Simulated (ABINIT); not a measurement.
# Excitons of BeS (F-43m) on ever denser meshes, part 3 of 3

How far does the k mesh set the exciton binding of BeS (F-43m)?

ABINIT 10.8.3.22 (patched build); PBE and many-body steps on it, plane waves. Known limits of the many-body steps: not at the basis limit; coarse k mesh; bindings not settled in the k mesh.

So far. Step 12 (Empty states on the mesh, 8×8×8 mesh, 19 bands): On this mesh the gap is 3.162 eV.

The database entry behind the starting cell differs from later determinations by our own check (0.1 to 0.3 % short, probably kX units), so it need not match the best structure at ambient conditions.

### 14. First band above the last

Level of this step: Bethe-Salpeter equation on PBE with a scissors shift, plane waves, norm-conserving pseudopotentials (ABINIT).

Input file run.abi:

```
acell 3*1.0 Angstrom
rprim 
  0.000000000000 2.425000000000 2.425000000000
  2.425000000000 0.000000000000 2.425000000000
  2.425000000000 2.425000000000 -0.000000000000
ntypat 2
znucl 4 16
natom 2
typat 1 2
xred 
  0.000000000000 0.000000000000 0.000000000000
  0.250000000000 0.250000000000 0.250000000000
pp_dirpath "pseudos"
pseudos "Be.upf, S.upf"
ecut 38
ngkpt 4 4 4
nshiftk 1
shiftk 0 0 0
kptopt 1
chksymbreak 0
istwfk *1
occopt 1
irdwfk 1
optdriver 99
bs_calctype 1
mbpt_sciss 1.258 eV
bs_loband 8
nband 7
bs_exchange_term 1
bs_coulomb_term 11
bs_coupling 0
bs_algorithm 1
bs_freq_mesh 0 10 0.1 eV
zcut 0.15 eV
ecuteps 4
ecutwfn 19
inclvkb 2
irdscr 1
indata_prefix "in"
outdata_prefix "out"
tmpdata_prefix "tmp"
```

Launch:

```console
$ abinit run.abi > log
```

Numbers of over 12 decimals in the logs are rounded to 6 here.

What it wrote:

```text
.Version 10.8.3.22 of ABINIT. v10.8.2 released Aug 2026.

 Symmetries : space group F-4 3 m (#216); Bravais cF (face-center cubic)
================================================================================
 Values of the parameters that define the memory need of the present run
     intxc =       0    ionmov =       0      iscf =       7    lmnmax =       6
     lnmax =       6     mgfft =      27  mpssoang =       3    mqgrid =    3001
     natom =       2  nloc_mem =       1    nspden =       1   nspinor =       1
    nsppol =       1      nsym =      24    n1xccc =    2501    ntypat =       2
    occopt =       1   xclevel =       2
-    mband =           7        mffmem =           1         mkmem =           8
       mpw =         778          nfft =       19683          nkpt =           8
================================================================================
  Rough estimation (10% accuracy) of disk space for files :
================================================================================

--------------------------------------------------------------------------------
------------- Echo of variables that govern the present computation ------------
--------------------------------------------------------------------------------
 -outvars: echo values of preprocessed input variables --------
            acell      1.8897261259E+00  1.8897261259E+00  1.8897261259E+00 Bohr

     bs_algorithm           1
     bs_freq_mesh      0.00000000E+00  3.67493222E-01  3.67493222E-03 Hartree
        bs_loband           8
      chksymbreak           0
             ecut      1.90000000E+01 Hartree
          ecuteps      4.00000000E+00 Hartree
          ecutwfn      1.90000000E+01 Hartree
-          fftalg         112
           irdscr           1
[...]
8)    -2.50000000E-01  5.00000000E-01  2.50000000E-01       0.09375

 Together with 24 symmetry operations and time-reversal symmetry
 yields    64 points in the full Brillouin Zone.

 vcoul_init : cutoff-mode = AUXILIARY_FUNCTION
 q-points for optical limit:   1
     1)      0.000010    0.000020    0.000030
 setmesh: FFT mesh size selected  =    20x   20x   20
          total number of points  =         8000

 ==== Fundamental parameters for the solution of the Bethe-Salpeter equation: ====
 Algorithm: Direct diagonalization.
 Dimension of the v, W matrices,  npweps  = 65
 Cutoff for the wavefunctions,    npwwfn  = 749
 Number of k-points in the IBZ,   nkibz   = 8
 Highest empty band included,     nband   = 7
 === Spin UP ===
 Number of resonant transitions          0
 Lowest occupied state                   8
 Highest occupied state                  5
 Lowest unoccupied state                 6
 Highest unoccupied state                7
 Minimum frequency [eV]           Emin    =   0.00
 Maximum frequency [eV]           Emax    =  10.00
 Frequency step [eV]              dE      =   0.10
 Lorentzian broadening [eV]       eta     =   0.15
 RPA L0 with KS energies and KS wavefunctions
 Scissors operator energy [eV] =          1.26
 Local fields effects (v term) included
 Excitonic effects (W term) included
 Full W_GG' included
 W is read from an external SCR file
 Resonant-only calculation (Hermitian case)

 Calculating epsilon_Macro(q-->0,w), along the following directions:
 q = (  0.842171  0.000000  0.000000) [r.l.u.]
 q = (  0.000000  0.842171  0.000000) [r.l.u.]
 q = (  0.000000  0.000000  0.842171) [r.l.u.]
 q = (  0.000000  0.729341  0.729341) [r.l.u.]
 q = (  0.729341  0.000000  0.729341) [r.l.u.]
 q = (  0.729341  0.729341  0.000000) [r.l.u.]
 Number of electrons calculated from density =    9.9902; Expected =   10.0000
 average of density, n =  0.051905
 r_s =    1.6630
 omega_plasma =   21.9766 [eV]

. Writing resonant excitonic Hamiltonian on file out_BSR; file size=   0.00 [Gb].

--- !ERROR
message: |
    Wrong number of transitions: my_hsize= 0

--- from the log ---
Wrong number of transitions: my_hsize= 0
```

The run stopped with an error.

The program's words: Wrong number of transitions: my_hsize= 0

The fault put into this input: a window without a filled band.

### 15. The runs together

| run | mesh | transitions | broadening (eV) | direct gap (eV) | lowest state (eV) | binding (eV) | mesh cell's term (eV) | tallest peak (eV) | height |
| --- | --- | --- | --- | --- | --- | --- | --- | --- | --- |
| excitons | 4×4×4 | 768 | 0.15 | 6.923 | 6.268 | 0.654 | 0.584 | 6.30 | 43.9 |
| triplet (no exchange term) | 4×4×4 | 768 | 0.15 | 6.923 | 6.130 | 0.792 | 0.584 | - | - |
| beyond Tamm-Dancoff | 4×4×4 | 768 | 0.15 | 6.923 | 6.270 | 0.653 | 0.584 | 6.30 | 42.8 |
| RPA with local fields (no direct term) | 4×4×4 | 768 | 0.15 | 6.923 | - | - | - | 8.00 | 24.1 |
| model screening | 4×4×4 | 768 | 0.15 | 6.923 | - | - | 0.584 | 6.40 | 34.2 |
| denser, shifted k mesh (6×6×6) | 6×6×6 | 2592 | 0.15 | 6.884 | - | - | 0.389 | 6.70 | 24.2 |
| denser, shifted k mesh (8×8×8) | 8×8×8 | 6144 | 0.15 | 6.894 | - | - | 0.292 | 6.70 | 23.0 |

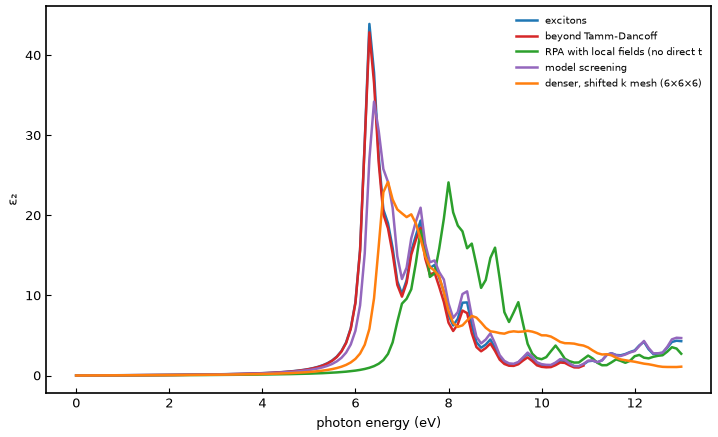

The spectra of the runs.

### 16. What came out

* excitons: lowest state 6.268 eV (not settled in the k mesh)
* triplet (no exchange term): lowest state 6.130 eV (not settled in the k mesh)
* beyond Tamm-Dancoff: lowest state 6.270 eV (not settled in the k mesh)
* RPA with local fields (no direct term): tallest peak 8.0 eV
* model screening: tallest peak 6.4 eV
* denser, shifted k mesh (6×6×6): tallest peak 6.7 eV
* denser, shifted k mesh (8×8×8): tallest peak 6.7 eV

In words: On the 4×4×4 mesh the lowest exciton lies at 6.268 eV, 0.654 eV below the direct gap; one cell of the mesh carries a screened Coulomb term of 0.58 eV, so this binding is not shown settled. The rigid shift leaves the direct gap −0.31 eV from the G0W0 value, so all exciton energies with it are off by about as much; bindings are little touched. Triplet (no exchange term), against «excitons (4×4×4)»: the lowest state moves by −0.138 eV (keys changed: bs_exchange_term and bs_freq_mesh). Triplets are dark. Beyond Tamm-Dancoff, against «excitons (4×4×4)»: the lowest state stays within 0.01 eV (keys changed: bs_coupling and bs_freq_mesh). RPA with local fields (no direct term), against «excitons (4×4×4)»: the tallest peak goes from 6.30 eV to 8.00 eV (keys changed: bs_coulomb_term, bs_algorithm, bs_haydock_niter and bs_haydock_tol). Model screening, against «excitons (4×4×4)»: the tallest peak goes from 6.30 eV to 6.40 eV (keys changed: bs_coulomb_term, bs_algorithm, irdscr, mdf_epsinf, irdden, bs_haydock_niter and bs_haydock_tol). Denser, shifted k mesh (6×6×6), against «model screening (4×4×4)»: the tallest peak goes from 6.40 eV to 6.70 eV (keys changed: ngkpt, shiftk, kptopt and ecuteps). Denser, shifted k mesh (8×8×8), against «denser, shifted k mesh (6×6×6)»: the tallest peak stays (keys changed: ngkpt). For «beyond Tamm-Dancoff» the program prints the energy to 0.01 eV alone, so further digits and smaller shifts mean nothing. A rigid shift treats all transitions alike. In the G0W0 table the openings from the upper filled bands to the empty bands at the same k run from +1.48 to +1.78 eV (median +1.78), where the shift is +1.26 eV, so peaks stand off by such differences. Lines within a few meV of each other can be one level split by numerical noise, or distinct levels. Screening is static and electronic alone, and only transitions inside the band window count. The 4×4×4 mesh is coarse for this cell, which bears on the long-range parts of exchange and screening.

[Paths, hosts, dates, memory and timing lines, banners, echoed tables and standing remarks are left out of the program output.]

[Logs are printed without paths, hosts, clocks, repeated set-up lines and the standing remarks that a program may print on its own settings, such as how far it seeks lower states.]

[Runs of the session that timed out or met a known fault of the program may be left out.]

[Hosts, paths, dates, database ids (printed as entryN), source tags and the programs' standing remarks are cut or masked in the printed files.]

[G0W0 gaps are taken among the corrected bands and points alone; a level outside them can change the order at an edge.]

[Where the unnamed code stands beside ABINIT at settings called matched, ABINIT's density can come from a denser mesh and the files from another edition; pairs whose starting gaps differed by over 0.03 eV were left out, so agreement reads better than it is.]
